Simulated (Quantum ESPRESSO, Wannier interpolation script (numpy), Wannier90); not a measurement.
# MnHg: anomalous Hall and Nernst conductivities from Wannier functions, part 2 of 3

Wanted: a Wannier model of MnHg with spin–orbit coupling, checked against the run, and its Hall response.

Quantum ESPRESSO and Wannier90; PBE, plane waves, spinors with spin–orbit coupling; Wannier interpolation.

So far. Step 2 (The state with spin–orbit coupling): The run ends ferromagnetic, in the typed pattern.

**6. Wannier90**

Level of this step: PBE plane-wave DFT on spinors with spin-orbit coupling, PseudoDojo norm-conserving fully relativistic potentials; Wannier functions (Wannier90).

The subspace is chosen for smoothness across the zone with the frozen states kept; with no localisation steps the functions are the projections of the trial orbitals on that subspace.

w.win

```
num_wann = 36
num_bands = 74
exclude_bands = 1-16
dis_win_max = 51.94
dis_froz_max = 19.71
dis_num_iter = 100
dis_conv_tol = 1e-7
dis_mix_ratio = 0.8
num_iter = 0
conv_tol = 1e-6
conv_window = 4
num_print_cycles = 50
guiding_centres = true
spinors = true
spn_formatted = true
write_u_matrices = true
begin projections
f=0.500000,0.500000,0.500000:s;p;d
f=0.000000,0.000000,0.000000:s;p;d
end projections
begin unit_cell_cart
ang
 3.28800000 0.00000000 0.00000000
 0.00000000 3.28800000 0.00000000
 0.00000000 0.00000000 3.31300000
end unit_cell_cart
begin atoms_frac
Mn 0.50000000 0.50000000 0.50000000
Hg 0.00000000 0.00000000 0.00000000
end atoms_frac
mp_grid = 4 4 4
begin kpoints
 0.0000000000 0.0000000000 0.0000000000
 0.0000000000 0.0000000000 0.2500000000
 0.0000000000 0.0000000000 0.5000000000
 ... (the rest of the uniform mesh)
end kpoints
```

The run is started by

```console
$ OMP_NUM_THREADS=1 mpirun -n 4 wannier90.x w > wannier90.out
```

Output:

```text
[excerpt: banners, tables of k-points and intermediate centres left out]
                                    SYSTEM
                                    ------
                              Lattice Vectors (Ang)
                    a_1     3.288000   0.000000   0.000000
                    a_2     0.000000   3.288000   0.000000
                    a_3     0.000000   0.000000   3.313000
                   Unit Cell Volume:      35.81666  (Ang^3)
                        Reciprocal-Space Vectors (Ang^-1)
                    b_1     1.910944   0.000000   0.000000
                    b_2     0.000000   1.910944   0.000000
                    b_3     0.000000   0.000000   1.896524
 *----------------------------------------------------------------------------*
 |   Site       Fractional Coordinate          Cartesian Coordinate (Ang)     |
 +----------------------------------------------------------------------------+
 | mn   1   0.50000   0.50000   0.50000   |    1.64400   1.64400   1.65650    |
 | hg   1   0.00000   0.00000   0.00000   |    0.00000   0.00000   0.00000    |
 *----------------------------------------------------------------------------*
                                ------------
                                K-POINT GRID
                                ------------
             Grid size =  4 x  4 x  4      Total points =   64
 *---------------------------------- MAIN ------------------------------------*
 |  Number of Wannier Functions               :                36             |
 |  Number of Objective Wannier Functions     :                36             |
 |  Number of input Bloch states              :                74             |
[... cut ...]
  WF centre and spread    4  (  1.644000,  1.644000,  1.656500 )     2.05560454
  WF centre and spread    5  (  1.644000,  1.644000,  1.656500 )     1.93724019
  WF centre and spread    6  (  1.644000,  1.644000,  1.656500 )     2.04965850
  WF centre and spread    7  (  1.644000,  1.644000,  1.656500 )     1.93724019
  WF centre and spread    8  (  1.644000,  1.644000,  1.656500 )     2.04965850
  WF centre and spread    9  (  1.644000,  1.644000,  1.656500 )     0.58195677
  WF centre and spread   10  (  1.644000,  1.644000,  1.656500 )     0.71237248
  WF centre and spread   11  (  1.644000,  1.644000,  1.656500 )     0.57261529
  WF centre and spread   12  (  1.644000,  1.644000,  1.656500 )     0.66187324
  WF centre and spread   13  (  1.644000,  1.644000,  1.656500 )     0.57261529
  WF centre and spread   14  (  1.644000,  1.644000,  1.656500 )     0.66187324
  WF centre and spread   15  (  1.644000,  1.644000,  1.656500 )     0.58169317
  WF centre and spread   16  (  1.644000,  1.644000,  1.656500 )     0.71076425
  WF centre and spread   17  (  1.644000,  1.644000,  1.656500 )     0.57279172
  WF centre and spread   18  (  1.644000,  1.644000,  1.656500 )     0.66159686
  WF centre and spread   19  ( -0.000000, -0.000000,  0.000000 )     1.90016912
  WF centre and spread   20  (  0.000000, -0.000000, -0.000000 )     1.75319095
  WF centre and spread   21  ( -0.000000,  0.000000, -0.000000 )     1.96148972
  WF centre and spread   22  ( -0.000000,  0.000000,  0.000000 )     1.90969183
  WF centre and spread   23  (  0.000000,  0.000000,  0.000000 )     1.95261841
  WF centre and spread   24  ( -0.000000,  0.000000,  0.000000 )     1.89890358
  WF centre and spread   25  (  0.000000,  0.000000, -0.000000 )     1.95261841
  WF centre and spread   26  ( -0.000000,  0.000000,  0.000000 )     1.89890358
  WF centre and spread   27  (  0.000000,  0.000000,  0.000000 )     0.72473499
  WF centre and spread   28  ( -0.000000,  0.000000,  0.000000 )     0.72464961
  WF centre and spread   29  (  0.000000, -0.000000,  0.000000 )     0.71678509
  WF centre and spread   30  ( -0.000000,  0.000000,  0.000000 )     0.71537008
  WF centre and spread   31  (  0.000000,  0.000000, -0.000000 )     0.71678509
  WF centre and spread   32  ( -0.000000,  0.000000,  0.000000 )     0.71537008
  WF centre and spread   33  (  0.000000,  0.000000,  0.000000 )     0.72415927
  WF centre and spread   34  ( -0.000000,  0.000000,  0.000000 )     0.72402094
  WF centre and spread   35  (  0.000000,  0.000000, -0.000000 )     0.71689900
  WF centre and spread   36  ( -0.000000,  0.000000,  0.000000 )     0.71550675
  Sum of centres and spreads ( 29.592000, 29.592000, 29.817000 )    44.69328946
         Spreads (Ang^2)       Omega I      =    25.735161616
        ================       Omega D      =     0.000547295
                               Omega OD     =    18.957580547
    Final Spread (Ang^2)       Omega Total  =    44.693289458
 Writing checkpoint file w.chk... done
 *---------------------------------------------------------------------------*
 |                               PLOTTING                                    |
 *---------------------------------------------------------------------------*
 *===========================================================================*
 *===========================================================================*
 All done: wannier90 exiting
```

Hardware: 4 MPI ranks of Intel Xeon 6975P-C (Granite Rapids), shared host.

Numbers from this step:

| Property | Result |
| --- | --- |
| gauge-invariant spread | 25.74 Å² |
| diagonal spread | 5.47e-4 Å² |
| off-diagonal spread | 18.96 Å² |
| total spread | 44.69 Å² |

**7. Check of the interpolation**

Before any sum the model is held against the path.

w.win

```
(the same file with)
geninterp = true
```

The run is started by

```console
$ OMP_NUM_THREADS=1 postw90.x w > geninterp.out
```

Output:

```text
[excerpt: banners, tables of k-points and intermediate centres left out]
                                    SYSTEM
                                    ------
                              Lattice Vectors (Ang)
                    a_1     3.288000   0.000000   0.000000
                    a_2     0.000000   3.288000   0.000000
                    a_3     0.000000   0.000000   3.313000
                   Unit Cell Volume:      35.81666  (Ang^3)
                        Reciprocal-Space Vectors (Ang^-1)
                    b_1     1.910944   0.000000   0.000000
                    b_2     0.000000   1.910944   0.000000
                    b_3     0.000000   0.000000   1.896524
 *----------------------------------------------------------------------------*
 |   Site       Fractional Coordinate          Cartesian Coordinate (Ang)     |
 +----------------------------------------------------------------------------+
 | mn   1   0.50000   0.50000   0.50000   |    1.64400   1.64400   1.65650    |
 | hg   1   0.00000   0.00000   0.00000   |    0.00000   0.00000   0.00000    |
 *----------------------------------------------------------------------------*
 *-------------------------------- POSTW90 -----------------------------------*
 |  Number of Wannier Functions               :                36             |
 |  Number of electrons per state             :                 1             |
 |  Scissor shift applied to conduction bands :             0.000             |
 |  Number of valence bands                   :       not defined             |
 |  Fermi energy (eV)                         :             0.000             |
 |  Output verbosity (1=low, 5=high)          :                 1             |
 |  Timing Level (1=low, 5=high)              :                 1             |
[... cut ...]
 *----------------------------------------------------------------------------*
 *----------------------------------------------------------------------------*
 *------------------------Generic Band Interpolation--------------------------*
 |  Compute Properties at given k-points      :                 T             |
 |  Calculate band gradients                  :                 F             |
 |  Write data into a single file             :                 T             |
 *----------------------------------------------------------------------------*
 *---------------------------------- K-MESH ----------------------------------*
 +----------------------------------------------------------------------------+
 |                    Distance to Nearest-Neighbour Shells                    |
 |                    ------------------------------------                    |
 |          Shell             Distance (Ang^-1)          Multiplicity         |
 |          -----             -----------------          ------------         |
 +----------------------------------------------------------------------------+
 | The b-vectors are chosen automatically                                     |
 | The following shells are used:                       1,  2                 |
 +----------------------------------------------------------------------------+
 |                        Shell   # Nearest-Neighbours                        |
 |                        -----   --------------------                        |
 |                          1               2                                 |
 |                          2               4                                 |
 +----------------------------------------------------------------------------+
 | Completeness relation is fully satisfied [Eq. (B1), PRB 56, 12847 (1997)]  |
 +----------------------------------------------------------------------------+
 |                  b_k Vectors (Ang^-1) and Weights (Ang^2)                  |
 |                  ----------------------------------------                  |
 |            No.         b_k(x)      b_k(y)      b_k(z)        w_b           |
 |            ---        --------------------------------     --------        |
 +----------------------------------------------------------------------------+
 |                           b_k Directions (Ang^-1)                          |
 |                           -----------------------                          |
 |            No.           x           y           z                         |
 |            ---        --------------------------------                     |
 +----------------------------------------------------------------------------+
 Reading restart information from file w.chk :
 written on   at 21:58:50 ... done
 *---------------------------------------------------------------------------*
 |                      Generic Band Interpolation routines                  |
 *---------------------------------------------------------------------------*
 |                                All done.                                  |
 *---------------------------------------------------------------------------*
 *===========================================================================*
 *===========================================================================*
 All done: postw90 exiting
```

Wannier model against the run's bands. The electronic bands at the labelled points (eV, zero at the Fermi level; # counts the bands kept):

```tsv
point	#6	#7	#8	#9	#10	#11	#12	#13
Γ	-2.29	-2.24	0.30	0.33	1.45	1.50	1.52	4.55
X	-3.04	-3.02	-2.53	-1.78	-0.09	0.34	0.38	1.27
M	-2.26	-2.18	-1.97	-1.51	-1.24	0.53	0.57	1.31
Γ	-2.29	-2.24	0.30	0.33	1.45	1.50	1.52	4.55
Z	-3.05	-2.96	-2.52	-1.85	-0.11	0.30	0.46	1.29
R	-2.26	-2.13	-2.13	-1.40	-1.40	0.47	0.53	1.32
```

The same for DFT:

```tsv
point	#6	#7	#8	#9	#10	#11	#12	#13
Γ	-2.29	-2.24	0.30	0.33	1.45	1.50	1.52	3.89
X	-3.04	-3.02	-2.53	-1.78	-0.09	0.34	0.38	1.27
M	-2.26	-2.18	-1.97	-1.51	-1.24	0.53	0.57	1.31
Γ	-2.29	-2.24	0.30	0.33	1.45	1.50	1.52	3.89
Z	-3.05	-2.96	-2.52	-1.85	-0.11	0.30	0.46	1.29
R	-2.26	-2.13	-2.13	-1.40	-1.40	0.47	0.53	1.32
```

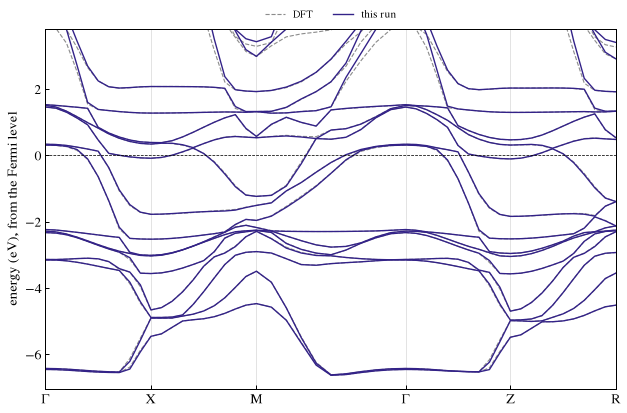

Electronic bands along the path; dashed: DFT.

This step gave:

```
miss along the path near the Fermi energy, r.m.s.  : 0.0107 eV
miss along the path near the Fermi energy, largest : 0.0581 eV
```

**8. Hall conductivity by postw90**

postw90 sums the same curvature point by point at zero temperature, here on a coarse mesh as a check of size and sign.

w.win

```
(the same file with)
berry = true
berry_task = ahc
berry_kmesh = 16 16 16
fermi_energy_min = 15.7069
fermi_energy_max = 17.7069
fermi_energy_step = 0.1
```

The run is started by

```console
$ OMP_NUM_THREADS=1 mpirun -n 4 postw90.x w > ahc.out
```

Output:

```text
[excerpt: banners, tables of k-points and intermediate centres left out]
                                    SYSTEM
                                    ------
                              Lattice Vectors (Ang)
                    a_1     3.288000   0.000000   0.000000
                    a_2     0.000000   3.288000   0.000000
                    a_3     0.000000   0.000000   3.313000
                   Unit Cell Volume:      35.81666  (Ang^3)
                        Reciprocal-Space Vectors (Ang^-1)
                    b_1     1.910944   0.000000   0.000000
                    b_2     0.000000   1.910944   0.000000
                    b_3     0.000000   0.000000   1.896524
 *----------------------------------------------------------------------------*
 |   Site       Fractional Coordinate          Cartesian Coordinate (Ang)     |
 +----------------------------------------------------------------------------+
 | mn   1   0.50000   0.50000   0.50000   |    1.64400   1.64400   1.65650    |
 | hg   1   0.00000   0.00000   0.00000   |    0.00000   0.00000   0.00000    |
 *----------------------------------------------------------------------------*
 *-------------------------------- POSTW90 -----------------------------------*
 |  Number of Wannier Functions               :                36             |
 |  Number of electrons per state             :                 1             |
 |  Scissor shift applied to conduction bands :             0.000             |
 |  Number of valence bands                   :       not defined             |
 |  Fermi energy     :      21 steps from   15.707 to   17.707 eV             |
 |  Output verbosity (1=low, 5=high)          :                 1             |
 |  Timing Level (1=low, 5=high)              :                 1             |
[... cut ...]
 ==========     0.0000    -0.0000  -205.1780
 Fermi energy (ev):   16.7069
  Points triggering refinement:    8( 0.20%)
 AHC (S/cm)       x          y          z
 ==========     0.0000     0.0000   123.5275
 Fermi energy (ev):   16.8069
  Points triggering refinement:    8( 0.20%)
 AHC (S/cm)       x          y          z
 ==========     0.0000    -0.0000   168.7407
 Fermi energy (ev):   16.9069
  Points triggering refinement:   22( 0.54%)
 AHC (S/cm)       x          y          z
 ==========     0.0000    -0.0000  -394.4492
 Fermi energy (ev):   17.0069
  Points triggering refinement:    2( 0.05%)
 AHC (S/cm)       x          y          z
 ==========     0.0000    -0.0000    -1.4725
 Fermi energy (ev):   17.1069
  Points triggering refinement:    4( 0.10%)
 AHC (S/cm)       x          y          z
 ==========     0.0000    -0.0000  -924.0561
 Fermi energy (ev):   17.2069
  Points triggering refinement:    8( 0.20%)
 AHC (S/cm)       x          y          z
 ==========     0.0000    -0.0000  -365.2641
 Fermi energy (ev):   17.3069
  Points triggering refinement:   22( 0.54%)
 AHC (S/cm)       x          y          z
 ==========    -0.0000    -0.0000 -1412.3297
 Fermi energy (ev):   17.4069
  Points triggering refinement:   26( 0.63%)
 AHC (S/cm)       x          y          z
 ==========     0.0000    -0.0000   -95.1849
 Fermi energy (ev):   17.5069
  Points triggering refinement:   34( 0.83%)
 AHC (S/cm)       x          y          z
 ==========     0.0000    -0.0000  1194.7318
 Fermi energy (ev):   17.6069
  Points triggering refinement:    2( 0.05%)
 AHC (S/cm)       x          y          z
 ==========    -0.0000    -0.0000   316.2161
 Fermi energy (ev):   17.7069
  Points triggering refinement:    0( 0.00%)
 AHC (S/cm)       x          y          z
 ==========     0.0000    -0.0000   121.7951
 *===========================================================================*
 *===========================================================================*
 All done: postw90 exiting
```

T = 0 K, mesh [16, 16, 16]. Table of anomalous Hall conductivity, xy by shift of the Fermi energy, zero at the Fermi energy typed for the model:

```tsv
shift of the Fermi energy (eV)	anomalous Hall conductivity, xy (S/cm)
-1.000	-444
-0.900	-412
-0.800	-221
-0.700	1051
-0.600	-582
-0.500	-531
-0.400	-392
-0.300	-13.7
-0.200	515
-0.100	-205
0.000	124
0.100	169
0.200	-394
0.300	-1.5
0.400	-924
0.500	-365
0.600	-1412
0.700	-95.2
0.800	1195
0.900	316
1.000	122
```

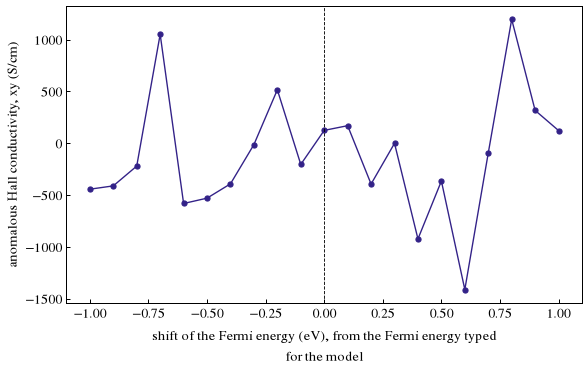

Anomalous Hall conductivity, xy against shift of the Fermi energy.

The scan is centred on the Fermi energy typed for the model. At zero temperature and on this coarse mesh it is a rough check: at zero shift it gives (0, 0, 124) S/cm, and the dense sum at 300 K, made further on, gives (0, 0, 17) at a Fermi energy moved by -60 meV. The two lie far apart, so the check confirms nothing.

(Part 2 of 3 ends here.)

[Logs and program files are shortened in this print: banners, set-up blocks, solver, clock and traceback lines can be left out without a mark of their own.]

[Logs are printed without paths, hosts, clocks, repeated set-up lines and the standing remarks that a program may print on its own settings, such as how far it seeks lower states.]

[Hosts, paths, dates, database ids (printed as entryN), source tags and the programs' standing remarks are cut or masked in the printed files.]

[Where a cell is said to come from a database of computed structures, the database is the Materials Project.]

[Lattice constants of own cells that a recipe calls measured were typed without a cited source.]

[This study's Quantum ESPRESSO runs used version 7.5.]
